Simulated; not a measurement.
# AlSiH (singlet): one geometry, many settings at a displaced geometry (v2)

What do other methods and options give for AlSiH (singlet) at this geometry, and how long do they take?

Program: an electronic-structure code, Gaussian basis. Level of theory: the settings change from run to run. These are calculated values, not measurements.

14 further runs of the same task are left out: 7 that didn't finish, 7 set aside as unsound or not needed. Runs told in other sessions of the task aren't counted.

### Step 1. What is computed

The geometry is a PBE0/def2-TZVP stationary point (not a proven minimum) with its atoms shifted at random (size 0.100 Å).

3 atoms, charge 0, spin multiplicity 1.

Atoms are counted from 1 here; the program's logs count them from 0.

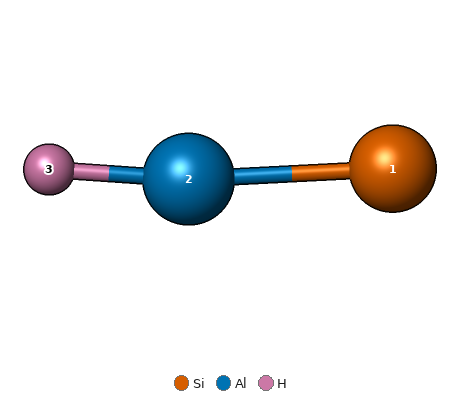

The geometry (silicon orange, aluminium blue, hydrogen pink); atoms are numbered from 1 in the order of the file.

### Step 2. NEVPT4(SD)(8,5)/6-31G

The input, in.yaml:

```yaml
crystal:
  periodic: [false, false, false]
  atoms:
    - {symbol: Si, position_ang: [0.084376, 0.005225, 2.095802]}
    - {symbol: Al, position_ang: [-0.080498, 0.013599, -0.246408]}
    - {symbol: H, position_ang: [-0.003878, -0.018825, -1.849394]}
basis:
  gaussian: {orbitals: 6-31G}
correlation: {method: fic_nevpt4_sd, electrons: all, active_space: {window: {electrons: 8, orbitals: 5}, states: [{multiplicity: 1, weights: [1, 1, 1, 1]}], root: 0}}
accuracy: high
```

Command:

```sh
dft run in.yaml --threads 1 --pin off --events-out ev --progress --plain --max-ram 2393MiB
```

The log of the run:

```text
Functional definition: HF
  name "HF"
  cite "Fock, Z. Phys. 61, 126 (1930) doi:10.1007/BF01340294"
  parent pbe
  exchange = exact_x
  correlation = 0
572 factors; integrals over basis functions are off by at most 2.8e-9 eV
mean field evaluation 1: about -14455.5658 eV, gradient 6.7e0 eV
mean field evaluation 2: about -14455.5680 eV, gradient 6.7e0 eV
mean field evaluation 4: about -14455.9181 eV, gradient 8.5e-1 eV
mean field evaluation 8: about -14455.9300 eV, gradient 1.5e-3 eV
mean field evaluation 16: about -14455.9308 eV, gradient 1.5e-1 eV
mean field evaluation 32: about -14455.9329 eV, gradient 8.3e-3 eV
mean field evaluation 64: about -14455.9300 eV, gradient 7.8e-4 eV
mean field evaluation 96: about -14455.9330 eV, gradient 1.2e-2 eV
mean field evaluation 128: about -14455.9300 eV, gradient 6.1e-4 eV
mean field -14455.93298944 eV, -531.2457387785 hartree, gradient 2.4e-8 eV, S^2 0.000000; 8 other end points of the search recorded, 0 dependent functions left out; unrestricted orbitals would lower it
reference -14455.93298944 eV, -531.2457387785 hartree; 14, 14 occupied and 14, 14 virtual orbitals, 572 factors
state -14456.27493408 eV, -531.2583050122 hartree
state -14456.27464016 eV, -531.2582942109 hartree
state -14455.90269144 eV, -531.2446253478 hartree
state -14453.96809342 eV, -531.1735301817 hartree
state -14456.27493408 eV, -531.2583050122 hartree; corrected -14458.70704403 eV, -531.3476834046 hartree
state -14456.27464016 eV, -531.2582942109 hartree; corrected -14458.70773120 eV, -531.3477086574 hartree
state -14455.90269144 eV, -531.2446253478 hartree; corrected -14458.50246825 eV, -531.3401653831 hartree
state -14453.96809342 eV, -531.1735301817 hartree; corrected -14456.91692411 eV, -531.2818977109 hartree
Total energy: -14458.70704403 eV, -531.3476834046 hartree
```

Wall time 2.2 s (1 thread of INTEL XEON PLATINUM 8581C at 2.10GHz, shared host).

From the report: 8 determinants; active occupations (of the averaged states) 2.00, 2.00, 1.74, 1.26, 1.01.

### Step 3. HF/6-31G

The input, in.yaml:

```yaml
crystal:
  periodic: [false, false, false]
  atoms:
    - {symbol: Si, position_ang: [0.084376, 0.005225, 2.095802]}
    - {symbol: Al, position_ang: [-0.080498, 0.013599, -0.246408]}
    - {symbol: H, position_ang: [-0.003878, -0.018825, -1.849394]}
basis:
  gaussian: {orbitals: 6-31G, fitting: {mean_field: def2-universal-jkfit}}
magnetization: {spin_polarized: true, initial_magnetization: 0}
hamiltonian: {xc: hf}
output: {forces: true, orbitals: {seedname: orbitals}}
```

Launched as before.

The log of the run (excerpt; [...] marks lines left out):

```text
Functional definition: HF
  name "HF"
  cite "Fock, Z. Phys. 61, 126 (1930) doi:10.1007/BF01340294"
  parent pbe
[...]
274 factors; integrals over basis functions are off by at most 9.2e-2 eV
[...]
mean field -14456.63776218 eV, -531.2716386992 hartree, gradient 6.6e-12 eV, S^2 1.001481; 13 other end points of the search recorded, 0 dependent functions left out
[...]
reference -14456.63776218 eV, -531.2716386992 hartree; 14, 14 occupied and 14, 14 virtual orbitals, 274 factors
Total energy: -14456.63776218 eV, -531.2716386992 hartree
Atom 0 at     0.084376     0.005225     2.095802 Å, force     0.025477     0.003100     0.776458 eV/Å
Atom 1 at    -0.080498     0.013599    -0.246408 Å, force     0.018333    -0.012184    -0.801029 eV/Å
Atom 2 at    -0.003878    -0.018825    -1.849394 Å, force    -0.043811     0.009084     0.024571 eV/Å
Dipole moment:    -0.051237     0.004121    -0.584626 e Å
```

It took 1.9 s on 1 thread of INTEL XEON PLATINUM 8581C at 2.10GHz, shared host.

From the report: ⟨S²⟩ of the determinant 1.001 (pure singlet: 0.00). The determinant of HF (⟨S²⟩ 1.00) is far from a pure spin state, so its energy mixes those of several spin states; that is harmless only where they are near-degenerate.

### Step 4. CCSD(T) on UHF/6-31++G**

The input, in.yaml:

```yaml
crystal:
  periodic: [false, false, false]
  atoms:
    - {symbol: Si, position_ang: [0.084376, 0.005225, 2.095802]}
    - {symbol: Al, position_ang: [-0.080498, 0.013599, -0.246408]}
    - {symbol: H, position_ang: [-0.003878, -0.018825, -1.849394]}
basis:
  gaussian: {orbitals: "6-31++G**"}
magnetization: {spin_polarized: true, initial_magnetization: 0}
correlation: {method: ccsd_t, electrons: outside_noble_gas}
scf: {lower_state_search: off}
```

The command is unchanged.

The log of the run (excerpt; [...] marks lines left out):

```text
Functional definition: HF
  name "HF"
  cite "Fock, Z. Phys. 61, 126 (1930) doi:10.1007/BF01340294"
  parent pbe
[...]
427 factors; integrals over basis functions are off by at most 1.4e-3 eV
[...]
mean field -14456.67789574 eV, -531.2731135802 hartree, gradient 1.5e-6 eV, S^2 0.000000; 0 other end points of the search recorded, 0 dependent functions left out
10 core orbitals not correlated: weight in the atoms' cores, before any rotation towards them, 1.000 or more for the frozen orbitals, at most 0.000 for the correlated occupied ones
reference -14456.67789574 eV, -531.2731135802 hartree; 4, 4 occupied and 38, 38 virtual orbitals, 427 factors
second order -3.31866530 eV of doubles, -0.00000000 eV of singles
cycle   1  -3.87588767 eV  change   -5.6e-1 eV  update   9.2e-2
[...]
cycle  15  -4.22048476 eV  change   -9.3e-7 eV  update   5.3e-6
perturbative correction -0.19717057 eV, -0.0072458847 hartree
Total energy: -14461.09555107 eV, -531.4354594193 hartree
Checks for a lower state left out: stability, starts, cluster_reference, orbital_swaps, neighbouring_geometries, increment
```

Run time: 0.81 s. Hardware: 1 thread of INTEL XEON PLATINUM 8581C at 2.10GHz, shared host.

From the report: ⟨S²⟩ of the determinant 0.000 (pure singlet: 0.00); correlation -4.4177 eV; T1 0.027; largest double amplitude 0.11.

### Step 5. CCSD(T) on UHF/STO-3G

Edit in.yaml of step 4 so:

```diff
@@ -7,5 +7,5 @@
 basis:
-  gaussian: {orbitals: "6-31++G**"}
+  gaussian: {orbitals: STO-3G}
 magnetization: {spin_polarized: true, initial_magnetization: 0}
 correlation: {method: ccsd_t, electrons: outside_noble_gas}
-scf: {lower_state_search: off}
+scf: {lower_state_search: full}
```

Same command.

The log of the run (excerpt; [...] marks lines left out):

```text
Functional definition: HF
  name "HF"
  cite "Fock, Z. Phys. 61, 126 (1930) doi:10.1007/BF01340294"
  parent pbe
[...]
197 factors; integrals over basis functions are off by at most 4.7e-5 eV
[...]
mean field -14285.81525421 eV, -524.9940273188 hartree, gradient 7.9e-10 eV, S^2 1.000958; 20 other end points of the search recorded, 0 dependent functions left out
determinant -14285.81525421 eV, -524.9940273188 hartree, with singles and doubles -14287.94203125 eV, -525.0721849337 hartree
determinant -14285.81510689 eV, -524.9940219048 hartree, with singles and doubles -14287.94200577 eV, -525.0721839973 hartree
determinant -14284.80998157 eV, -524.9570842308 hartree, with singles and doubles -14287.30754766 eV, -525.0488680917 hartree
determinant -14284.73093225 eV, -524.9541792218 hartree, with singles and doubles -14287.29606202 eV, -525.0484460022 hartree
[...]
determinant -14282.67393739 eV, -524.8785860549 hartree, with singles and doubles -14284.53102245 eV, -524.9468326723 hartree
determinant -14285.81525421 eV, -524.9940273188 hartree, with singles and doubles -14288.06540416 eV, -525.0767188044 hartree
determinant -14285.81510689 eV, -524.9940219048 hartree, with singles and doubles -14288.06543945 eV, -525.0767201010 hartree
10 core orbitals not correlated: weight in the atoms' cores, before any rotation towards them, 0.999 or more for the frozen orbitals, at most 0.000 for the correlated occupied ones
reference -14285.81525421 eV, -524.9940273188 hartree; 4, 4 occupied and 5, 5 virtual orbitals, 197 factors
second order -1.30734247 eV of doubles, -0.00000000 eV of singles
cycle   1  -2.25015011 eV  change   -1.6e-7 eV  update   2.5e-6
perturbative correction -0.15167438 eV, -0.0055739307 hartree
WARN: the results are in doubt because among natural orbitals full CI differs from the method by +0.712 eV
Total energy: -14288.21707870 eV, -525.0822927408 hartree
In doubt: among natural orbitals full CI differs from the method by +0.712 eV
```

Wall time 2.4 s (1 thread of INTEL XEON PLATINUM 8581C at 2.10GHz, shared host).

From the report: ⟨S²⟩ of the determinant 1.001 (pure singlet: 0.00); correlation -2.4018 eV; T1 0.046; largest double amplitude 0.32. The determinant of CCSD(T) (⟨S²⟩ 1.00) is far from a pure spin state, so its energy mixes those of several spin states; high orders of coupled cluster remove much of that, low ones don't. Mind the lines of doubt at the end of the log.

### Step 6. MRCISD+Q(6,6)/6-31G

The input, in.yaml:

```yaml
crystal:
  periodic: [false, false, false]
  atoms:
    - {symbol: Si, position_ang: [0.084376, 0.005225, 2.095802]}
    - {symbol: Al, position_ang: [-0.080498, 0.013599, -0.246408]}
    - {symbol: H, position_ang: [-0.003878, -0.018825, -1.849394]}
basis:
  gaussian: {orbitals: 6-31G}
correlation: {method: fic_mrcisd_q, electrons: outside_noble_gas, active_space: {window: {electrons: 6, orbitals: 6}, states: [{multiplicity: 1, weights: [0.5, 1, 1]}, {multiplicity: 3, weights: [1]}]}}
```

The command is unchanged.

The log of the run:

```text
Functional definition: HF
  name "HF"
  cite "Fock, Z. Phys. 61, 126 (1930) doi:10.1007/BF01340294"
  parent pbe
  exchange = exact_x
  correlation = 0
541 factors; integrals over basis functions are off by at most 7.7e-8 eV
mean field evaluation 1: about -14455.5663 eV, gradient 6.7e0 eV
mean field evaluation 2: about -14455.5681 eV, gradient 6.7e0 eV
mean field evaluation 4: about -14455.9181 eV, gradient 8.5e-1 eV
mean field evaluation 8: about -14455.9300 eV, gradient 1.5e-3 eV
mean field evaluation 16: about -14455.9303 eV, gradient 1.5e-1 eV
mean field evaluation 32: about -14455.9330 eV, gradient 1.3e-2 eV
mean field evaluation 64: about -14455.9303 eV, gradient 7.7e-1 eV
mean field evaluation 96: about -14455.9299 eV, gradient 1.1e-1 eV
mean field -14455.93298941 eV, -531.2457387776 hartree, gradient 1.5e-6 eV, S^2 0.000000; 8 other end points of the search recorded, 0 dependent functions left out; unrestricted orbitals would lower it
reference -14455.93298941 eV, -531.2457387776 hartree; 14, 14 occupied and 14, 14 virtual orbitals, 541 factors
state -14457.13031581 eV, -531.2897397110 hartree
state -14457.06252468 eV, -531.2872484330 hartree
state -14456.80273337 eV, -531.2777012786 hartree
contracted CI cycle   1: correlation 0.00000000 eV, 0.0000000000 hartree, residual 7.01e0 eV
contracted CI cycle   2: correlation -1.45204602 eV, -0.0533617069 hartree, residual 1.60e0 eV
contracted CI cycle   3: correlation -1.54295280 eV, -0.0567024697 hartree, residual 5.39e-1 eV
contracted CI cycle   4: correlation -1.55233948 eV, -0.0570474237 hartree, residual 2.05e-1 eV
contracted CI cycle   5: correlation -1.55380151 eV, -0.0571011521 hartree, residual 8.04e-2 eV
contracted CI cycle   6: correlation -1.55403399 eV, -0.0571096956 hartree, residual 2.90e-2 eV
contracted CI cycle   7: correlation -1.55406200 eV, -0.0571107250 hartree, residual 1.08e-2 eV
contracted CI cycle   8: correlation -1.55406612 eV, -0.0571108767 hartree, residual 4.12e-3 eV
contracted CI cycle   9: correlation -1.55406680 eV, -0.0571109013 hartree, residual 1.62e-3 eV
contracted CI cycle  10: correlation -1.55406689 eV, -0.0571109047 hartree, residual 6.16e-4 eV
state -14457.13031581 eV, -531.2897397110 hartree; corrected -14458.78439893 eV, -531.3505261446 hartree
contracted CI cycle   1: correlation 0.00000000 eV, 0.0000000000 hartree, residual 7.09e0 eV
contracted CI cycle   2: correlation -1.51927488 eV, -0.0558323221 hartree, residual 1.66e0 eV
contracted CI cycle   3: correlation -1.62006167 eV, -0.0595361683 hartree, residual 5.63e-1 eV
contracted CI cycle   4: correlation -1.63095951 eV, -0.0599366565 hartree, residual 2.07e-1 eV
contracted CI cycle   5: correlation -1.63250937 eV, -0.0599936130 hartree, residual 8.16e-2 eV
contracted CI cycle   6: correlation -1.63275726 eV, -0.0600027225 hartree, residual 2.90e-2 eV
contracted CI cycle   7: correlation -1.63278616 eV, -0.0600037847 hartree, residual 1.09e-2 eV
contracted CI cycle   8: correlation -1.63279037 eV, -0.0600039395 hartree, residual 4.05e-3 eV
contracted CI cycle   9: correlation -1.63279102 eV, -0.0600039631 hartree, residual 1.47e-3 eV
contracted CI cycle  10: correlation -1.63279109 eV, -0.0600039659 hartree, residual 5.37e-4 eV
state -14457.06252468 eV, -531.2872484330 hartree; corrected -14458.81416273 eV, -531.3516199439 hartree
contracted CI cycle   1: correlation 0.00000000 eV, 0.0000000000 hartree, residual 7.21e0 eV
contracted CI cycle   2: correlation -1.57740460 eV, -0.0579685499 hartree, residual 1.74e0 eV
contracted CI cycle   3: correlation -1.69830624 eV, -0.0624116030 hartree, residual 6.25e-1 eV
contracted CI cycle   4: correlation -1.71295224 eV, -0.0629498337 hartree, residual 2.45e-1 eV
contracted CI cycle   5: correlation -1.71525466 eV, -0.0630344462 hartree, residual 1.05e-1 eV
contracted CI cycle   6: correlation -1.71566466 eV, -0.0630495133 hartree, residual 3.71e-2 eV
contracted CI cycle   7: correlation -1.71571812 eV, -0.0630514780 hartree, residual 1.45e-2 eV
contracted CI cycle   8: correlation -1.71572529 eV, -0.0630517414 hartree, residual 5.90e-3 eV
contracted CI cycle   9: correlation -1.71572646 eV, -0.0630517846 hartree, residual 2.18e-3 eV
contracted CI cycle  10: correlation -1.71572663 eV, -0.0630517906 hartree, residual 7.93e-4 eV
state -14456.80273337 eV, -531.2777012786 hartree; corrected -14458.65725603 eV, -531.3458537292 hartree
state -14457.69381297 eV, -531.3104478497 hartree
contracted CI cycle   1: correlation 0.00000000 eV, 0.0000000000 hartree, residual 7.08e0 eV
contracted CI cycle   2: correlation -1.50155407 eV, -0.0551810944 hartree, residual 1.61e0 eV
contracted CI cycle   3: correlation -1.59583247 eV, -0.0586457616 hartree, residual 5.42e-1 eV
contracted CI cycle   4: correlation -1.60570755 eV, -0.0590086642 hartree, residual 1.95e-1 eV
contracted CI cycle   5: correlation -1.60709897 eV, -0.0590597980 hartree, residual 7.31e-2 eV
contracted CI cycle   6: correlation -1.60730019 eV, -0.0590671924 hartree, residual 2.47e-2 eV
contracted CI cycle   7: correlation -1.60732102 eV, -0.0590679578 hartree, residual 8.67e-3 eV
contracted CI cycle   8: correlation -1.60732364 eV, -0.0590680542 hartree, residual 3.09e-3 eV
contracted CI cycle   9: correlation -1.60732400 eV, -0.0590680677 hartree, residual 1.08e-3 eV
state -14457.69381297 eV, -531.3104478497 hartree; corrected -14459.41023800 eV, -531.3735253061 hartree
Total energy: -14458.93538749 eV, -531.3560748719 hartree
```

Run time: 3.1 s. Hardware: 1 thread of INTEL XEON PLATINUM 8581C at 2.10GHz, shared host.

From the report: 208 determinants; active occupations (of the averaged states) 1.98, 1.94, 1.09, 0.89, 0.06, 0.05.

(Continued in part 2 of 2.)

Hardware for the timed runs behind this: one thread of Intel Xeon Platinum 8581C. The machines were shared, and the program was a development build.
